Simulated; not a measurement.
# The cluster Mg₂Cl₂+ (doublet): one molecule under many settings

Aim: run the cluster Mg₂Cl₂+ (doublet) under a spread of inputs, and see what each costs and gives.

Computed with an electronic-structure code, Gaussian basis. Level: the settings change from run to run.

## (1) The molecule

The geometry comes from an earlier relaxation with PBE0-D4 in a triple-zeta def2 set; it is a stationary point.

4 atoms, charge 1, spin multiplicity 2.

Atoms are counted from 1 here; the program's logs count them from 0.

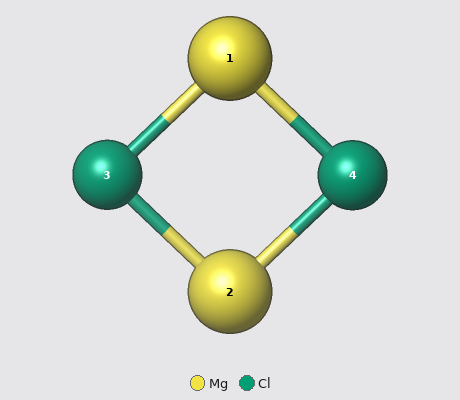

The structure; magnesium yellow, chlorine teal; atoms are numbered from 1 in the order of the file.

## (2) rPW86-PBE/ANO-RCC-VTZP

This run has atoms shaken by 0.08 Å, a grid of angular degree 47, D3(BJ) dispersion.

The input, in.yaml:

```yaml
crystal:
  periodic: [false, false, false]
  atoms:
    - {symbol: Mg, position_ang: [0.769903, -0.099671, 1.443412]}
    - {symbol: Mg, position_ang: [-0.879779, 0.086909, -1.391851]}
    - {symbol: Cl, position_ang: [1.537287, -0.339097, -0.784200]}
    - {symbol: Cl, position_ang: [-1.398331, 0.353207, 0.854655]}
basis:
  gaussian: {orbitals: ANO-RCC-VTZP, final_grid: {core_spheres: 20, valence_spheres: 16, degree: 47}}
total_charge: 1
magnetization: {spin_polarized: true, initial_magnetization: 1}
hamiltonian: {xc: {name: rPW86-PBE}, dispersion: d3bj}
```

On the command line:

```sh
> dft run in.yaml --threads 4 --pin off --events-out ev --progress --plain --max-ram 3916MiB
```

What it wrote:

```text
Functional definition: rPW86-PBE
  name "rPW86-PBE"
  cite "Murray, Lee & Langreth, J. Chem. Theory Comput. 5, 2754 (2009) doi:10.1021/ct900365q"
  cite "Perdew, Burke & Ernzerhof, Phys. Rev. Lett. 77, 3865 (1996) doi:10.1103/PhysRevLett.77.3865"
  parent pbe
  exchange = rpw86_x
  correlation = pbe_c
1374 factors; their error is unknown
mean field evaluation 1: about -36053.8426 eV, gradient 3.7e1 eV
mean field evaluation 2: about -36026.6534 eV, gradient 7.4e1 eV
mean field evaluation 4: about -36060.9941 eV, gradient 9.5e0 eV
mean field evaluation 8: about -36061.7641 eV, gradient 9.3e-2 eV
mean field evaluation 16: about -36061.7351 eV, gradient 3.5e-4 eV
mean field -36061.73511586 eV, -1325.2443219860 hartree, gradient 2.2e-5 eV, S^2 0.752194; 1 other end points of the search recorded, 0 dependent functions left out
reference -36061.73526443 eV, -1325.2443274457 hartree; 29, 28 occupied and 107, 108 virtual orbitals, 1374 factors
Total energy: -36061.88070314 eV, -1325.2496722197 hartree
Relativity: scalar
```

It took 13 s on 4 threads of Arm Neoverse V1, shared host.

⟨S²⟩ 0.752.

## (3) PBE0/ANO-RCC-VTZP

This run has restricted open-shell orbitals, relativity set to scalar.

The input, in.yaml:

```yaml
crystal:
  periodic: [false, false, false]
  atoms:
    - {symbol: Mg, position_ang: [0.738072, -0.134295, 1.431447]}
    - {symbol: Mg, position_ang: [-0.738041, 0.134112, -1.431344]}
    - {symbol: Cl, position_ang: [1.472644, -0.292698, -0.786880]}
    - {symbol: Cl, position_ang: [-1.472675, 0.292881, 0.786767]}
basis:
  gaussian: {orbitals: ANO-RCC-VTZP}
total_charge: 1
magnetization: {spin_polarized: false, initial_magnetization: 1}
hamiltonian: {xc: {name: PBE0}, pseudopotentials: {relativity: scalar}}
scf: {omitted_lower_state_checks: [starts]}
output: {forces: true}
```

Same command.

What it wrote, shortened:

```text
Functional definition: PBE0
  name "PBE0"
  cite "Adamo & Barone, J. Chem. Phys. 110, 6158 (1999) doi:10.1063/1.478522"
  cite "Perdew, Burke & Ernzerhof, Phys. Rev. Lett. 77, 3865 (1996) doi:10.1103/PhysRevLett.77.3865"
  parent pbe
[...]
910 factors; integrals over basis functions are off by at most 9.1e-4 eV
[...]
mean field -36013.34753296 eV, -1323.4661111126 hartree, gradient 1.5e-5 eV, S^2 0.750000; 0 other end points of the search recorded, 0 dependent functions left out
[...]
reference -36013.34757803 eV, -1323.4661127690 hartree; 29, 28 occupied and 107, 108 virtual orbitals, 910 factors
Total energy: -36013.34757803 eV, -1323.4661127690 hartree
Relativity: scalar
Atom 0 at     0.738072    -0.134295     1.431447 Å, force     0.001676    -0.000200     0.003008 eV/Å
Atom 1 at    -0.738041     0.134112    -1.431344 Å, force    -0.001822     0.000441    -0.003099 eV/Å
Atom 2 at     1.472644    -0.292698    -0.786880 Å, force     0.028743    -0.005819    -0.015103 eV/Å
Atom 3 at    -1.472675     0.292881     0.786767 Å, force    -0.028597     0.005578     0.015194 eV/Å
Dipole moment:    -0.000214    -0.000132    -0.000382 e Å
Checks for a lower state left out: starts
```

Run time: 8.5 s. Hardware: 4 threads of Arm Neoverse V1, shared host.

Largest force 0.033 eV/Å.

## (4) PBEsol/pcseg-2

This run has multiplicity 4.

Changes to in.yaml since step 3:

```diff
@@ -8,6 +8,6 @@
 basis:
-  gaussian: {orbitals: ANO-RCC-VTZP}
+  gaussian: {orbitals: pcseg-2}
 total_charge: 1
-magnetization: {spin_polarized: false, initial_magnetization: 1}
-hamiltonian: {xc: {name: PBE0}, pseudopotentials: {relativity: scalar}}
+magnetization: {spin_polarized: true, initial_magnetization: 3}
+hamiltonian: {xc: {name: PBEsol}}
 scf: {omitted_lower_state_checks: [starts]}
```

Launched as before.

What it wrote, shortened:

```text
Functional definition: PBEsol
  name "PBEsol"
  cite "Perdew et al., Phys. Rev. Lett. 100, 136406 (2008) doi:10.1103/PhysRevLett.100.136406"
  cite "Perdew, Burke & Ernzerhof, Phys. Rev. Lett. 77, 3865 (1996) doi:10.1103/PhysRevLett.77.3865"
  parent pbesol
[...]
974 factors; their error is unknown
[...]
mean field -35850.62091848 eV, -1317.4860183305 hartree, gradient 4.3e-6 eV, S^2 3.751481; 0 other end points of the search recorded, 0 dependent functions left out
[...]
reference -35850.62096804 eV, -1317.4860201518 hartree; 30, 27 occupied and 76, 79 virtual orbitals, 974 factors
Total energy: -35850.62096804 eV, -1317.4860201518 hartree
Atom 0 at     0.738072    -0.134295     1.431447 Å, force     0.964812    -0.175811     1.870931 eV/Å
Atom 1 at    -0.738041     0.134112    -1.431344 Å, force    -0.965698     0.175227    -1.872216 eV/Å
Atom 2 at     1.472644    -0.292698    -0.786880 Å, force     1.288247    -0.255743    -0.687188 eV/Å
Atom 3 at    -1.472675     0.292881     0.786767 Å, force    -1.287360     0.256328     0.688473 eV/Å
Dipole moment:     0.000107    -0.000097     0.000241 e Å
Checks for a lower state left out: starts
```

Wall time 2.5 s (4 threads of Arm Neoverse V1, shared host).

Largest force 2.114 eV/Å, ⟨S²⟩ 3.751.

## (5) PBE-QIDH/cc-pVDZ

Options: atoms shaken by 0.15 Å.

The input, in.yaml:

```yaml
crystal:
  periodic: [false, false, false]
  atoms:
    - {symbol: Mg, position_ang: [0.719934, -0.150336, 1.620082]}
    - {symbol: Mg, position_ang: [-0.615598, 0.281897, -1.606086]}
    - {symbol: Cl, position_ang: [1.445846, -0.631571, -0.683070]}
    - {symbol: Cl, position_ang: [-1.301277, 0.371267, 0.674181]}
basis:
  gaussian: {orbitals: cc-pVDZ}
total_charge: 1
magnetization: {spin_polarized: true, initial_magnetization: 1}
hamiltonian: {xc: {name: PBE-QIDH}}
scf: {omitted_lower_state_checks: [starts]}
output: {forces: true}
```

Same command.

What it wrote, shortened:

```text
Functional definition: PBE-QIDH
  name "PBE-QIDH"
  cite "Brémond, Sancho-García, Pérez-Jiménez & Adamo, J. Chem. Phys. 141, 031101 (2014) doi:10.1063/1.4890314"
  cite "Perdew, Burke & Ernzerhof, Phys. Rev. Lett. 77, 3865 (1996) doi:10.1103/PhysRevLett.77.3865"
[...]
716 factors; integrals over basis functions are off by at most 5.1e-4 eV
[...]
mean field -35903.96121657 eV, -1319.4462381301 hartree, gradient 8.1e-6 eV, S^2 0.757446; 0 other end points of the search recorded, 0 dependent functions left out
12 core orbitals not correlated: weight in the atoms' cores, before any rotation towards them, 1.000 or more for the frozen orbitals, at most 0.000 for the correlated occupied ones
reference -35903.96123365 eV, -1319.4462387576 hartree; 17, 16 occupied and 43, 44 virtual orbitals, 716 factors
second order -9.91355757 eV of doubles, -0.00000000 eV of singles
[...]
Total energy: -35907.26575284 eV, -1319.5676775980 hartree
Atom 0 at     0.719934    -0.150336     1.620082 Å, force     0.408927    -0.293515    -0.743051 eV/Å
Atom 1 at    -0.615598     0.281897    -1.606086 Å, force     0.489807    -0.316110     0.398629 eV/Å
Atom 2 at     1.445846    -0.631571    -0.683070 Å, force    -0.097457     0.236855     0.229593 eV/Å
Atom 3 at    -1.301277     0.371267     0.674181 Å, force    -0.801277     0.372771     0.114829 eV/Å
Dipole moment:    -0.006345     0.225357     0.158025 e Å
Checks for a lower state left out: starts
```

Wall time 6 s (4 threads of Arm Neoverse V1, shared host).

Largest force 0.897 eV/Å, ⟨S²⟩ 0.757.

## (6) The runs in one table

```tsv
level	charge	multiplicity	geometry	functions	energy (eV)	time
rPW86-PBE/ANO-RCC-VTZP	1	2	shaken	136	-36061.881	13 s
PBE0/ANO-RCC-VTZP	1	2	relaxed	136	-36013.348	8.5 s
PBEsol/pcseg-2	1	4	relaxed	106	-35850.621	2.5 s
PBE-QIDH/cc-pVDZ	1	2	shaken	72	-35907.266	6 s
```

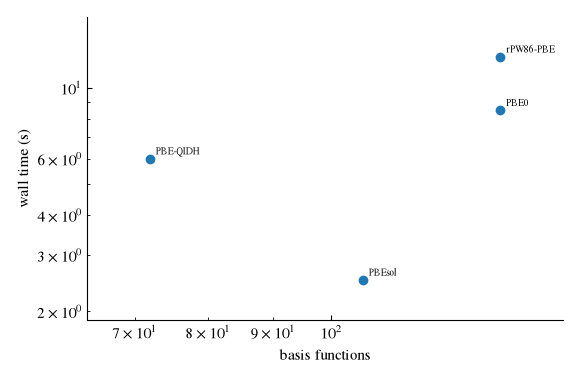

Wall time against the number of basis functions (shared host).

## (7) Summary of results

| quantity | value |
| --- | --- |
| runs | 4 |
| quickest | PBEsol/pcseg-2, 2.5 s |
| slowest | rPW86-PBE/ANO-RCC-VTZP, 13 s |

In words: The runs differ in state or geometry as well as level, so their energies can't be set against each other. Run time spans a factor of 5, from PBEsol/pcseg-2 to rPW86-PBE/ANO-RCC-VTZP. The jobs differ in tasks and options as well as level. At the PBE0-D4/def2-TZVP geometry and in the same state, runs without warnings or point charges leave forces up to 0.03 eV/Å (PBE0/ANO-RCC-VTZP), against 0.9 eV/Å where the atoms were moved.
